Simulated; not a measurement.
# Charge state 0 of B_C-B_C in C (Fd-3m), part 2 of 2

One charge state (0) of a complex in C (Fd-3m), run in a cell of 216 host atoms with 2 B put on sites of the host.

Plane-wave PAW DFT, LDA; relaxation and single points of a defect supercell.

So far: Set-up; Relaxing the atoms, LDA.

## (3) Single point on the relaxed structure

Level of this step: plane-wave PAW DFT, LDA; single point of a neutral defect supercell on the structure relaxed with LDA.

This run also reports how far each state near the gap is spread.

q0.point/input.yaml reads:

```yaml
crystal:
  checkpoint: "../q0.relax_smeared.run"
  host: checkpoint
basis:
  ecutwfc: 420
  xc_grid: 2
hamiltonian:
  xc: lda
kpoints:
  mp_grid: { grid: [1, 1, 1] }
scf:
  occupations: { method: fermi_dirac, width: 0.01 }
  max_iter: 80
output:
  forces: true
  eigenvalues: true
  charged_corrections:
    epsilon: 5.87
    static_epsilon: 5.87
    defect_position: [0.375, 0.375, 0.375]
  eigenstates: { localisation: true }
  populations: true
  band_densities: [{ bands: [v1, v1] }, { bands: [c1, c1] }]
  write_density: true
  write_potential: true
  volumetric_format: npy
checkpoint:
  write: "../q0.point.run"
  compress: false
  write_wavefunctions: false
  write_every: 100000
```

Started as:

```sh
$ dft run input.yaml --threads 4 --pin off --max-ram 14131MiB --backend cpu --events-out ev --progress --plain --runs-dir out
```

Numbers of over 12 decimals in the logs are rounded to 6 here.

Log:

```text
[...]
Warning: the atoms were moved onto the symmetric positions of the space group found under crystal.symmetry.tolerance 1.0e-5 (fractional; [...]
crystal.checkpoint: the structure is that of <dir>, a `relax` run, at its step 7: its result, under lda at a charge of 0 e; 216 atoms read, 0 with a starting moment; no density is read with it (checkpoint.read); crystal.structure_sha256 for this input is
[...]
Crystal: 216 atoms, lattice volume = 1189.395 Å³
Basis set: ecut = 420 eV, 23127 PW (Γ), exchange–correlation on 144×144×144 points (8 copies of the dense FFT grid, shifted against one another)
Bands: 647, of which v1, the nominal top of the filled ones, is band 431 counted from 1 (430 counted from 0)
Symmetry: 4 space group operations
[...]
k-points: 1
[...]
SCF iter   1: F=—  HF=-52296.449298 eV  |F-HF|=—  |Δ(HF+E_count)|=         —  Δρ=9.94e-3  dr2=1.51e0  ethr=1.77e-3  ⟨swp⟩=6.0  Hψ=2925  notcnv=0  defer=34
[...]
SCF iter   7: F=-52296.095623 eV  HF=-52296.095623 eV  |F-HF|=2.46e-8  |Δ(HF+E_count)|=   4.12e-7  Δρ=1.27e-6  dr2=3.18e-8  ethr=1.16e-11  ⟨swp⟩=17.0  Hψ=5264  notcnv=0
SCF 1 converged in 7 iterations: F = -52296.095623 eV  dr2 = 3.18e-8
[...]
SCF converged after 7 iterations
Free energy (F): -52296.095623 eV
[...]
Internal energy: -52296.095623 eV  (E = F + TS)
E sigma→0 (E₀):  -52296.095623 eV
Fermi energy:    14.079183 eV
[...]
--- Forces (eV/Å), atoms counted from 1 ---
  atom   1  C      0.00082742    -0.00009024    -0.00009024
  atom   2  C     -0.00064884    -0.00053469    -0.00053469
  [... 13 atoms left out ...]
  atom  16  C      0.00130939     0.00257175     0.00162158
  [... 14 atoms left out ...]
  atom  31  C      0.00130939     0.00162158     0.00257175
  [... 7 atoms left out ...]
  atom  39  C     -0.00064841     0.00061964     0.00007468
  atom  40  C     -0.00064841     0.00007468     0.00061964
  [... 37 atoms left out ...]
  atom  78  C     -0.00168192     0.00067485     0.00067485
  [... 26 atoms left out ...]
  atom 105  B      0.00004248    -0.00345819    -0.00345819
  atom 106  C      0.00168192    -0.00067485    -0.00067485
  atom 107  C     -0.00130939    -0.00162158    -0.00257175
  atom 108  C     -0.00130939    -0.00257175    -0.00162158
  atom 109  B     -0.00004248     0.00345819     0.00345819
  [... 107 atoms left out ...]
  max |Σ_I F_I| component: 5.58e-18 eV/Å
--- Band table (eV) ---
[...]
--- Löwdin populations: 216 sites ---
  site symbol       q [e]
     0      C      3.9853
     1      C      3.9835
  [... 13 atoms left out ...]
    15      C      4.0688
  [... 14 atoms left out ...]
    30      C      4.0688
  [... 7 atoms left out ...]
    38      C      3.9764
    39      C      3.9764
  [... 37 atoms left out ...]
    77      C      4.0687
  [... 26 atoms left out ...]
   104      B      2.9510
   105      C      4.0687
   106      C      4.0688
   107      C      4.0688
   108      B      2.9510
  [... 107 atoms left out ...]
  spilling = 0.003229 (of n_electrons = 862.000000)
--- Band densities, each state counted as filled ---
  window                                       electrons  max residual (eV)  cut levels
  bands: [v1, v1]                               2.000000             3.4e-9           1
  bands: [c1, c1]                               2.000000             1.1e-4           0
```

It took 44 s on 4 threads of Arm Neoverse V1, shared host; peak memory 2.1 GiB; 2.8 min of CPU time.

The column dr2 measures how far the density is from self-consistency, as an energy; F and HF (Harris–Foulkes) agree once it is small.

From eigenstates.tsv, first k-point; energies on the run's zero. The participation number counts the atoms that a state is spread over, of 216; bands count from 0.

| spin | band | energy (eV) | occupation | participation | largest share on | share |
| --- | --- | --- | --- | --- | --- | --- |
| both | 425 | 12.271 | 2.00 | 132.7 | C35 | 0.02 |
| both | 426 | 12.434 | 2.00 | 85.5 | B105 | 0.04 |
| both | 427 | 12.434 | 2.00 | 85.5 | C78 | 0.05 |
| both | 428 | 13.331 | 2.00 | 118.1 | B105 | 0.05 |
| both | 429 | 13.618 | 2.00 | 202.8 | C16 | 0.01 |
| both | 430 | 13.618 | 2.00 | 202.8 | C78 | 0.01 |
| both | 431 | 14.533 | 0.00 | 12.7 | B105 | 0.19 |
| both | 432 | 17.773 | 0.00 | 200.3 | C1 | 0.01 |
| both | 433 | 17.788 | 0.00 | 199.8 | C70 | 0.01 |
| both | 434 | 17.789 | 0.00 | 199.8 | C73 | 0.01 |
| both | 435 | 17.806 | 0.00 | 196.7 | C155 | 0.01 |

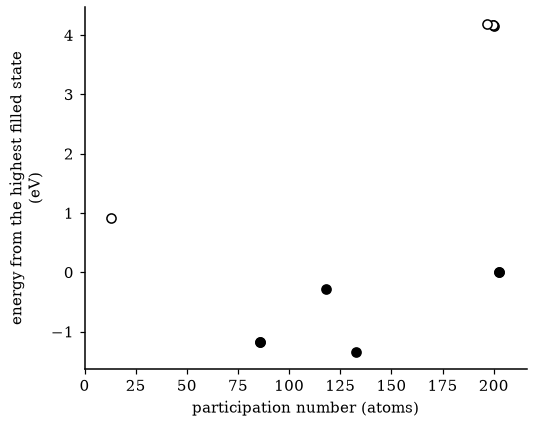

States next to the filling edge at the first k-point: energy against spread. Filled marks are occupied, open marks empty.

Under LDA at the zone centre alone, the highest filled state is spread over 203 of 216 atoms, and the lowest empty one, 0.91 eV above it, is spread over 13 of 216 atoms.

Löwdin populations of the atoms near the centre, and their excess over far atoms of the same element, which can also hold differences between inequivalent host sites (the log counts sites from 0):

| atom | distance from the centre (Å) | electrons | excess |
| --- | --- | --- | --- |
| B109 | 0.93 | 2.951 | - |
| B105 | 0.94 | 2.951 | - |
| C106 | 1.95 | 4.069 | 0.082 |
| C107 | 1.95 | 4.069 | 0.082 |
| C108 | 1.95 | 4.069 | 0.082 |
| C16 | 1.96 | 4.069 | 0.082 |
| C31 | 1.96 | 4.069 | 0.082 |
| C78 | 1.96 | 4.069 | 0.082 |

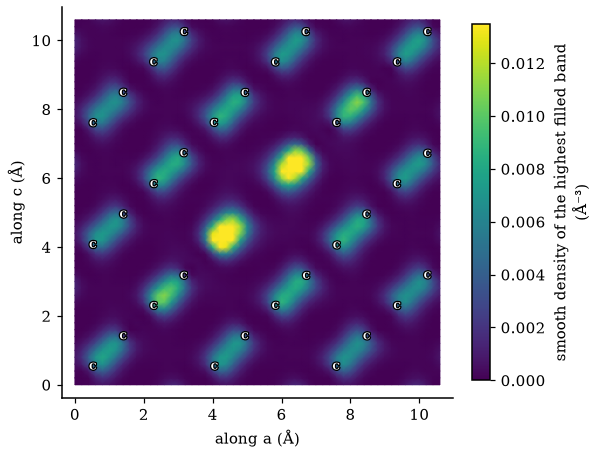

Smooth density of the highest filled band in the ac plane at fractional y = 0.375, through the centre, with atoms of C within 0.45 Å of it.

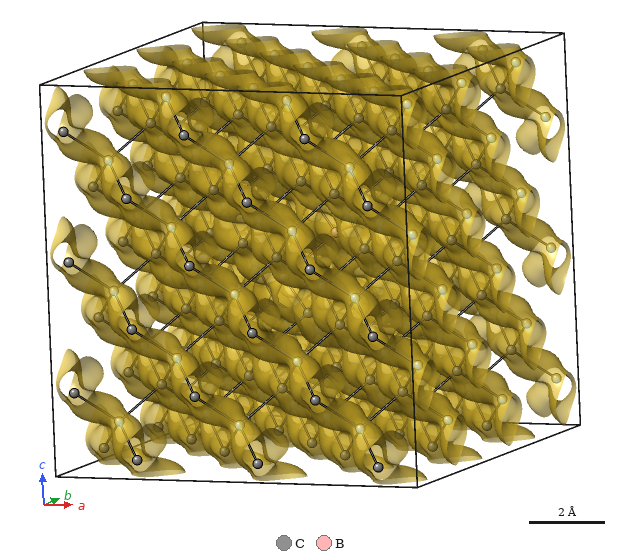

Surface of smooth density of the highest filled band = 0.0028 Å⁻³, which holds about 70 % of the integral of its size.

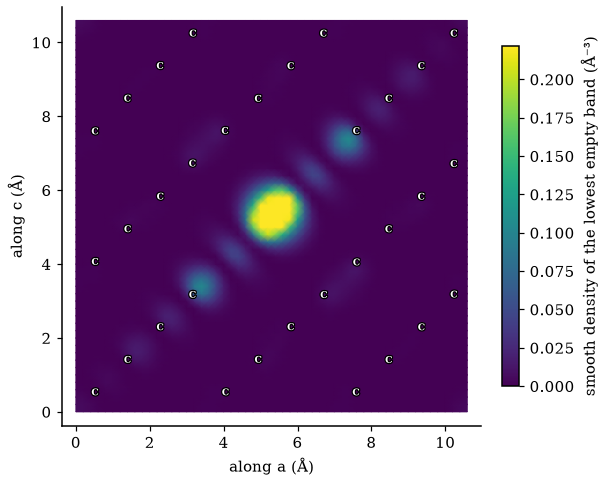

Smooth density of the lowest empty band in the ac plane at fractional y = 0.375, through the centre, with atoms of C within 0.45 Å of it.

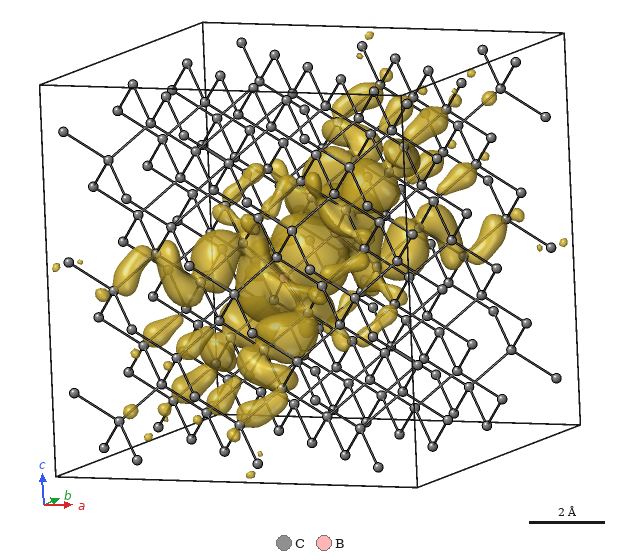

Surface of smooth density of the lowest empty band = 0.008 Å⁻³, which holds about 70 % of the integral of its size.

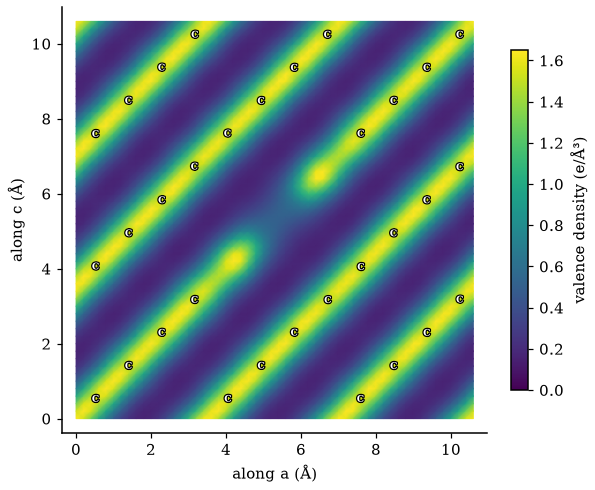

Valence density in the ac plane at fractional y = 0.375, through the centre, with atoms of C within 0.45 Å of it. It is the smooth field of the valence electrons, not physical close to the nuclei.

From the caveats of place-levels on the LDA run of this state at the zone centre alone, each cut to its opening words:

- charge 0: its only k-point is the zone centre, where a defect's energies can be off by tenths of an eV or more

## (4) Outcome

| Item | Value |
| --- | --- |
| charge | 0 |
| total moment | none, the run has no spin polarisation |
| energy gained in the first finished relaxation of this state as set up | 13.85 eV, from the randomly displaced start |
| largest displacement from the ideal sites | 0.17 Å |
| atoms nearest to the centre | B 0.93, B 0.94, C 1.95, C 1.95, C 1.95, C 1.96, C 1.96, C 1.96 Å |
| highest filled state at the first k-point | spread over 203 of 216 atoms |
| lowest empty state at the first k-point | 0.91 eV above it, spread over 13 of 216 atoms |

What this shows: At charge 0 the cell relaxes by 13.85 eV from its start (a figure that depends in part on that start) in its first finished relaxation; after the last one (LDA) atoms stand up to 0.17 Å from the ideal sites; at the first k-point the highest filled state is spread over 203 of 216 atoms and the lowest empty one lies 0.91 eV above it. place-levels (LDA) holds charge 0 at 0 μB (lowest) and 2 μB (0.65 eV over the lowest), and puts (0/−1) at 1.13 eV above the valence top, with a gap of 4.17 eV. The energy fell by 13.846 eV from the randomly displaced start; against the sites as typed, B109 ends farthest off, by 0.17 Å, once the mean shift is taken out. What this leaves open: LDA makes the gap too small and tends to spread out bound carriers.

[Logs are printed without paths, hosts, clocks, repeated set-up lines and the standing remarks that a program may print on its own settings, such as how far it seeks lower states.]

[Hosts, paths, dates, database ids (printed as entryN), source tags and the programs' standing remarks are cut or masked in the printed files.]

[A defect's name tells the site on which it was built; relaxed atoms can leave that site.]

[For some hosts the program warned that the k-mesh of the response run may be too coarse for force constants and the static dielectric constant; such warnings are not shown here.]
